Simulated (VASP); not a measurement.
# Bands of PbF₂ along high-symmetry lines, by element

Fluorocronite (PbF₂) in the cubic space group Fm3̄m, a = 5.940 Å. Computed with rev-vdW-DF2 in VASP (8 × 8 × 8 k-points). The size of the dots shows how much of each state lies on each element, as shares of the weight projected on atoms.

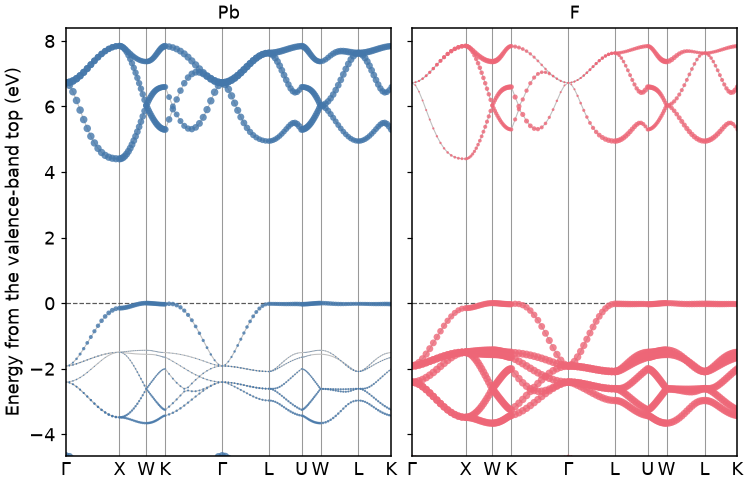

At the valence-band top, at W, 63 % of the weight lies on F and 37 % on Pb. At the conduction-band bottom, at X, 86 % of the weight lies on Pb and 14 % on F. Along this path the valence-band top lies at W and the conduction-band bottom at X. The gap between them is 4.40 eV and indirect; the smallest vertical gap is 4.56 eV, at X. No spin–orbit coupling is included, which for Pb changes the bands noticeably.

Cost of the run (VASP, SCF and bands, rev-vdW-DF2, PbF2, 3 atoms, k-mesh 8×8×8, cutoff 520 eV): 77 s of wall time on 2 MPI ranks of Intel Xeon 6975P-C (Granite Rapids), shared host.
